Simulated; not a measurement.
# Geometry relaxation, with input and output: HF

HF, computed with RKS PBE0-D4/def2-TZVP.

Figures and captions count atoms from 1; the log counts them from 0 in places.

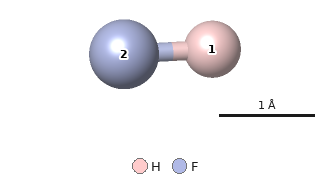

Figure 1. The starting structure (ball-and-stick view, seen at a tilt; atoms are numbered from 1 in the order of the input).

Input
```yaml
crystal:
  periodic: [false, false, false]
  atoms:
    - {symbol: H, position_ang: [-0.008012, 1.564173, -1.887820]}
    - {symbol: F, position_ang: [0.091340, 2.501071, -2.025787]}
basis:
  gaussian: {orbitals: def2-TZVP}
hamiltonian: {xc: pbe0, dispersion: d4}
relax: {f_tol: 0.005, max_steps: 200}
```

Launched with:
```bash
dft run in.yaml --threads 4 --pin off --events-out ev --progress --plain --max-ram 9574MiB
```

Output
```
Functional definition: PBE0
  name "PBE0"
  cite "Adamo & Barone, J. Chem. Phys. 110, 6158 (1999) doi:10.1063/1.478522"
  cite "Perdew, Burke & Ernzerhof, Phys. Rev. Lett. 77, 3865 (1996) doi:10.1103/PhysRevLett.77.3865"
  parent pbe
  parameter a = 0.25
  parameter kappa = 0.804
  parameter beta = 0.06672455060314922
  exchange = (1 - a)*pbe_x(kappa = kappa, mu = beta*pi^2/3) + a*exact_x
  correlation = pbe_c(beta = beta)
200 factors; their error is unknown
mean field evaluation 1: about -2730.3861 eV, gradient 3.1e1 eV
mean field evaluation 2: about -2728.9971 eV, gradient 4.6e1 eV
mean field evaluation 4: about -2731.7600 eV, gradient 1.4e-1 eV
mean field evaluation 8: about -2731.7726 eV, gradient 1.1e-2 eV
mean field -2731.77263673 eV, -100.3907927378 hartree, gradient 6.8e-6 eV, S^2 0.000000; 0 other end points of the search recorded, 0 dependent functions left out
the calculation of the forces begins
reference -2731.77264561 eV, -100.3907930643 hartree; 5, 5 occupied and 32, 32 virtual orbitals, 200 factors
relax step   1: F+E_penalty+E_count = -2731.77416054 eV  Δ(F+E_penalty+E_count) = +0.000e0 eV  max|allowed force component| = 1.711e0 eV/Å  Δτ_max = 0.0000 Å  (21 SCF iters, accepted)
these checks for a lower state are left out or cut short: starts, cluster_reference, orbital_swaps, neighbouring_geometries, increment
200 factors; their error is unknown
mean field evaluation 16: about -2731.7875 eV, gradient 6.8e-3 eV
mean field -2731.80018325 eV, -100.3918050539 hartree, gradient 2.5e-5 eV, S^2 0.000000; 0 other end points of the search recorded, 0 dependent functions left out
the calculation of the forces begins
reference -2731.80019180 eV, -100.3918053679 hartree; 5, 5 occupied and 32, 32 virtual orbitals, 200 factors
relax step   2: F+E_penalty+E_count = -2731.80169888 eV  Δ(F+E_penalty+E_count) = -2.754e-2 eV  max|allowed force component| = 4.147e-1 eV/Å  Δτ_max = 0.0125 Å  (24 SCF iters, accepted)
these checks for a lower state are left out or cut short: starts, cluster_reference, orbital_swaps, neighbouring_geometries, increment
200 factors; their error is unknown
mean field -2731.80168857 eV, -100.3918603732 hartree, gradient 2.5e-5 eV, S^2 0.000000; 0 other end points of the search recorded, 0 dependent functions left out
the calculation of the forces begins
reference -2731.80169700 eV, -100.3918606829 hartree; 5, 5 occupied and 32, 32 virtual orbitals, 200 factors
relax step   3: F+E_penalty+E_count = -2731.80320166 eV  Δ(F+E_penalty+E_count) = -1.503e-3 eV  max|allowed force component| = 3.698e-2 eV/Å  Δτ_max = 0.0039 Å  (25 SCF iters, accepted)
these checks for a lower state are left out or cut short: starts, cluster_reference, orbital_swaps, neighbouring_geometries, increment
200 factors; their error is unknown
mean field evaluation 32: about -2731.7890 eV, gradient 2.7e-5 eV
mean field -2731.80169147 eV, -100.3918604797 hartree, gradient 2.5e-5 eV, S^2 0.000000; 0 other end points of the search recorded, 0 dependent functions left out
the calculation of the forces begins
reference -2731.80169991 eV, -100.3918607901 hartree; 5, 5 occupied and 32, 32 virtual orbitals, 200 factors
relax step   4: F+E_penalty+E_count = -2731.80320493 eV  Δ(F+E_penalty+E_count) = -3.274e-6 eV  max|allowed force component| = 3.125e-2 eV/Å  Δτ_max = 0.0006 Å  (25 SCF iters, accepted)
these checks for a lower state are left out or cut short: starts, cluster_reference, orbital_swaps, neighbouring_geometries, increment
200 factors; their error is unknown
mean field -2731.80169997 eV, -100.3918607921 hartree, gradient 2.5e-5 eV, S^2 0.000000; 0 other end points of the search recorded, 0 dependent functions left out
the calculation of the forces begins
reference -2731.80170840 eV, -100.3918611022 hartree; 5, 5 occupied and 32, 32 virtual orbitals, 200 factors
relax step   5: F+E_penalty+E_count = -2731.80321326 eV  Δ(F+E_penalty+E_count) = -8.329e-6 eV  max|allowed force component| = 2.507e-5 eV/Å  Δτ_max = 0.0003 Å  (24 SCF iters, accepted)
200 factors; their error is unknown
mean field evaluation 64: about -2731.8017 eV, gradient 1.7e-4 eV
```

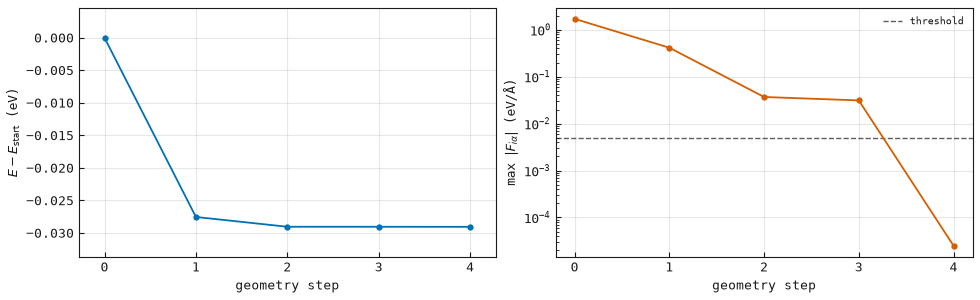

Figure 2. Progress of the relaxation, step by step (the first geometry is step 0 here and step 1 in the log).

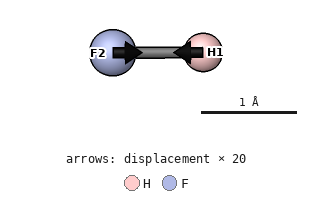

Figure 3. The starting structure with the displacements as black arrows, magnified 20 times (ball-and-stick view, seen on its broad side). The two geometries are laid on each other by the best rigid fit. After 4 geometry steps the energy has fallen by 0.029 eV. Largest force component: 1.7 eV/Å at the start, under 0.0001 eV/Å at the end. The largest moves after the best rigid fit, 0.016 Å, are those of H1 and F2. By element the largest moves are H 0.016 Å, F 0.016 Å. Distances before and after: H1–F2 0.952 → 0.920 Å. (Atoms are counted from 1 in the order of the input.)

```
mean field -2731.80169997 eV, -100.3918607921 hartree, gradient 2.5e-5 eV, S^2 0.000000; 1 other end points of the search recorded, 0 dependent functions left out
the calculation of the forces begins
reference -2731.80170840 eV, -100.3918611022 hartree; 5, 5 occupied and 32, 32 virtual orbitals, 200 factors
Total energy: -2731.80322170 eV, -100.3919167147 hartree
Atom 0 at    -0.006335     1.579988    -1.890149 Å, force     0.000003     0.000025    -0.000004 eV/Å
Atom 1 at     0.089663     2.485256    -2.023458 Å, force    -0.000003    -0.000025     0.000004 eV/Å
Dipole moment:    -0.041822    -0.394383     0.058077 e Å
```

Trajectory as extended XYZ (Å, eV, eV/Å), 5 frames, from step=1 to step=5
```
2
Properties=species:S:1:pos:R:3:forces:R:3 step=1 energy=-2731.77416
H    -0.0080    1.5642   -1.8878    0.1815   1.7113  -0.2520
F     0.0913    2.5011   -2.0258   -0.1815  -1.7113   0.2520
2
Properties=species:S:1:pos:R:3:forces:R:3 step=2 energy=-2731.80170
H    -0.0067    1.5765   -1.8896    0.0440   0.4147  -0.0611
F     0.0900    2.4888   -2.0240   -0.0440  -0.4147   0.0611
2
Properties=species:S:1:pos:R:3:forces:R:3 step=3 energy=-2731.80320
H    -0.0063    1.5803   -1.8902   -0.0039  -0.0370   0.0054
F     0.0896    2.4850   -2.0234    0.0039   0.0370  -0.0054
2
Properties=species:S:1:pos:R:3:forces:R:3 step=4 energy=-2731.80321
H    -0.0064    1.5797   -1.8901    0.0033   0.0312  -0.0046
F     0.0897    2.4855   -2.0235   -0.0033  -0.0312   0.0046
2
Properties=species:S:1:pos:R:3:forces:R:3 step=5 energy=-2731.80321
H    -0.0063    1.5800   -1.8901    0.0000   0.0000   0.0000
F     0.0897    2.4853   -2.0235    0.0000   0.0000   0.0000
```

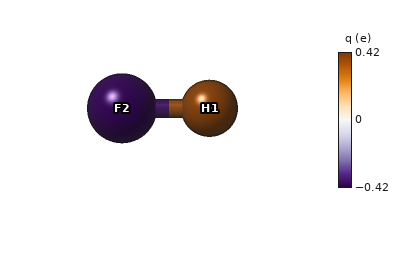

Figure 4. Mulliken charges, as the colour of each atom (ball-and-stick view, seen on its broad side; atoms are numbered from 1 in the order of the input; Mulliken charges depend strongly on the basis). By element: H +0.40 and F −0.40 e.

Key numbers

```csv
quantity,value
outcome,converged
total energy,−2731.8032 eV
mean-field energy,−2731.8017 eV
dispersion energy,−0.0015 eV
SCF solution under orbital rotations,stable
largest force (length of the vector) at the end,under 0.001 eV/Å
dipole moment,1.93 D
hardware,"4 threads of Intel Xeon @ 2.50GHz, 180 GiB of memory available, shared host"
wall time,2.3 s (CPU time 3.6 s)
peak memory,0.55 GiB
```
